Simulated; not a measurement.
## Energy of TiO along a strain of the cell

System: TiO (P-6m2, 2 atoms in the cell).
Method: DFT PBEsol, scalar-relativistic, plane waves, PAW, PAW set soft_1, no spin polarisation.

The 6 runs differ only in the geometry, by a strain of the cell at fixed fractional positions. Against run 4, the strain is εzz = η. The structure derives from an entry of the Crystallography Open Database.

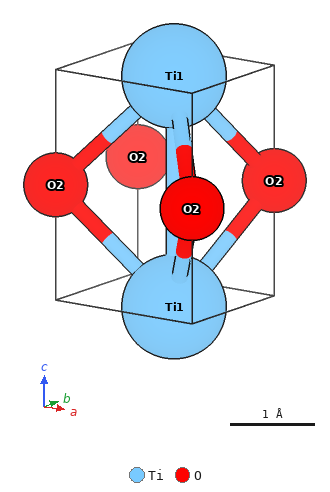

Figure 1. The structure of run 4 (ball-and-stick view of the cell of the calculation, seen slightly off an axis; atoms are numbered from 1 in the order of the input).

### Input of run 4
```yaml
crystal:
  lattice:
    - [2.6492, 0.0, 0.0]
    - [-1.3246, 2.2942744997, 0.0]
    - [0.0, 0.0, 2.7937580351]
  atoms:
    - { symbol: Ti, position: [0.6666666667, 0.3333333333, 0.0] }
    - { symbol: O, position: [0.0, 0.0, 0.5] }
basis:
  ecutwfc: 520.0
kpoints:
  mp_grid: { grid: [18, 18, 16] }
hamiltonian:
  xc: pbesol
  pseudopotentials: { kind: paw, paw: { folder: soft_1 } }
scf:
  occupations: { method: gaussian, width: 0.15 }
output:
  forces: true
  stress: true
  eigenvalues: true
```

Command:
```bash
dft run input.yaml --threads 1 --pin off --max-ram 2048MiB --backend cpu --events-out ev --progress --plain --runs-dir out
```

Lattice vectors (Å) and fractional positions of run 4:
```
   2.649200    0.000000    0.000000
  -1.324600    2.294274    0.000000
   0.000000    0.000000    2.793758
Ti  0.666667  0.333333  0.000000
O   0.000000  0.000000  0.500000
```

Run 3 differs from it as follows:
```diff
-    - [0.0, 0.0, 2.7937580351]
+    - [0.0, 0.0, 2.682]
```

### Results, with one run withheld

| run | strain parameter η (%) | free energy per atom, from the lowest run given (meV) | pressure (GPa) |
| --- | --- | --- | --- |
| 1 | −12.0003 | 480.95 | 103.46 |
| 2 | −7.9985 | 229.46 | 73.87 |
| 3 | −4.0003 | ? | ? |
| 4 | 0.0000 | 6.82 | 31.80 |
| 5 | 3.9997 | 0.00 | 17.07 |
| 6 | 11.9997 | 136.88 | −3.69 |

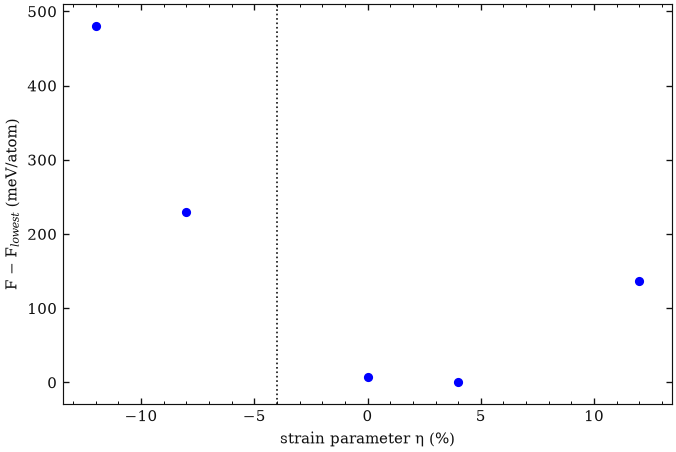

Figure 2. Free energy per atom of the runs given; the dotted line marks run 3.

What should run 3 give?

A cubic polynomial in the coordinate, fitted to the 5 runs given, misses them by at most 1.51 meV per atom. With x = η + 0.7999, it reads F = 13.762 − 12.304 x + 2.1976 x² − 0.037945 x³ (meV per atom). At run 3 it gives 76.89 meV per atom, and the run itself gives 78.21. The fit has its minimum at η = 2.2386 %. So low a polynomial doesn't follow these energies more closely.

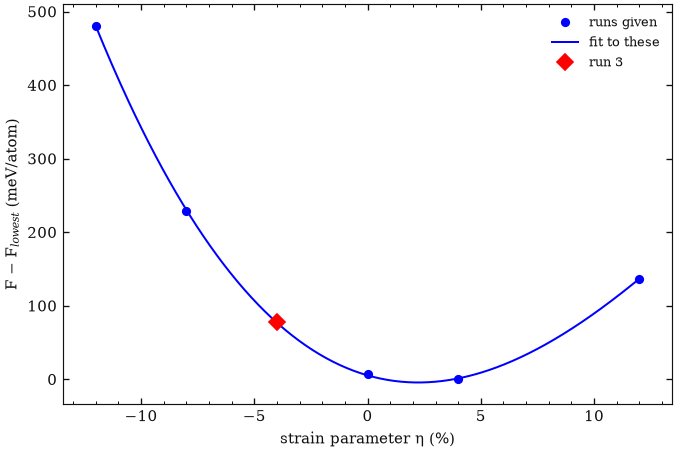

Figure 3. The fit and the withheld run.

### Output, shortened to warnings, some set-up lines, iterations and results (run 3)
```
Warning: [file] the record states the generating functional pbe (its physics header spells it `PBE`), which answers neither for hamiltonian.xc's functional nor for the pbesol family's — results may be inconsistent (PPs are generated against a specific XC)
Warning: [file] the record states the generating functional pbe (its physics header spells it `PBE`), which answers neither for hamiltonian.xc's functional nor for the pbesol family's — results may be inconsistent (PPs are generated against a specific XC)
Basis set: ecut = 520 eV, 405 PW (Γ), exchange–correlation on 40×40×40 points (8 copies of the dense FFT grid, shifted against one another)
Symmetry: 12 space group operations
k-points: 333 of 5184 (time reversal used)
Initial density: superposition of atomic densities (chi_scale 0.1, normalization cell, long waves kept (reshape's long-wave potential 0.00 eV rms))
[...]
SCF iter   1: F=—  HF=-3037.560348 eV  |F-HF|=—  |Δ(HF+E_count)|=         —  Δρ=1.23e-1  dr2=2.36e0  ethr=3.10e-3  ⟨swp⟩=4.9  Hψ=21706  notcnv=0
SCF iter   2: F=—  HF=-3037.343747 eV  |F-HF|=—  |Δ(HF+E_count)|=   2.17e-1  Δρ=7.91e-2  dr2=1.12e0  ethr=3.10e-3  ⟨swp⟩=2.0  Hψ=8310  notcnv=0
SCF iter   3: F=—  HF=-3037.092183 eV  |F-HF|=—  |Δ(HF+E_count)|=   2.52e-1  Δρ=1.29e-2  dr2=2.95e-2  ethr=3.10e-3  ⟨swp⟩=2.1  Hψ=7062  notcnv=0
SCF iter   4: F=—  HF=-3037.085810 eV  |F-HF|=—  |Δ(HF+E_count)|=   6.37e-3  Δρ=3.66e-3  dr2=1.26e-3  ethr=1.64e-4  ⟨swp⟩=1.8  Hψ=7407  notcnv=0
SCF iter   5: F=—  HF=-3037.085457 eV  |F-HF|=—  |Δ(HF+E_count)|=   3.53e-4  Δρ=7.04e-4  dr2=4.52e-5  ethr=6.99e-6  ⟨swp⟩=2.0  Hψ=7335  notcnv=0
SCF iter   6: F=—  HF=-3037.085419 eV  |F-HF|=—  |Δ(HF+E_count)|=   3.80e-5  Δρ=8.96e-5  dr2=6.75e-7  ethr=2.51e-7  ⟨swp⟩=2.0  Hψ=7072  notcnv=0
SCF iter   7: F=-3037.085419 eV  HF=-3037.085419 eV  |F-HF|=5.77e-10  |Δ(HF+E_count)|=   2.36e-8  Δρ=1.55e-5  dr2=1.40e-8  ethr=5.56e-10  ⟨swp⟩=5.7  Hψ=19271  notcnv=0
SCF 1 converged in 7 iterations: F = -3037.085419 eV  dr2 = 1.40e-8
SCF converged after 7 iterations
Free energy (F): -3037.085419 eV
Harris-Foulkes:  -3037.085419 eV  (|F-HF|=5.77e-10)
Internal energy: -3037.084969 eV  (E = F + TS)
E sigma→0 (E₀):  -3037.085194 eV
Entropy (-TS):   -0.000450 eV (-0.225 meV/atom)
Fermi energy:    20.341234 eV
--- Per-component energies (eV) ---
  E_band       = -43.196791
  E_kinetic    = 461.628051
  E_local      = -830.773939  (includes V_loc(G=0)·N_el)
  E_nonlocal   = 117.515517
  E_hartree    = 334.733935
  E_xc         = -189.973381
  E_vxc        = -241.221748  (∫ρ·V_xc dr)
  E_paw        = -1176.470106  (= ΣΔE_a)
  E_vpaw       = -219.813403  (= ΣTr[D̂ρ^β])
  E_aug_tail   = 0.000184  (compensation charges beyond the density's cutoff)
  E_ewald      = -1753.919903
  E_core_change = 0.174672  (= ΣΔE_core)
  E_smearing   = -0.000450  (= −TS)
  E_closure    = 0.000000  (closes the sum)
  Σ components = -3037.085419   (vs F -3037.085419, Δ=0.00e0)
--- Forces (eV/Å), atoms counted from 1 ---
  atom   1  Ti     0.00000000     0.00000000    -0.00000000
  atom   2  O      0.00000000     0.00000000    -0.00000000
  max |Σ_I F_I| component: 2.04e-16 eV/Å
--- Stress (GPa, compression-positive) ---
       50.034408       0.000000      -0.000000
        0.000000      50.034408      -0.000000
       -0.000000      -0.000000      51.172084
  P = ⅓ Tr σ = 50.4136 GPa (504.136 kbar)
```

Warnings of the run: the PAW datasets were made with another functional.

Timing: 6 timed runs behind this (PBEsol single point; inputs of 2 atoms) took 16 to 20 s of wall time each (median 18 s), on one thread of Arm Neoverse N1. The hosts were shared with other jobs. The program was a development build.
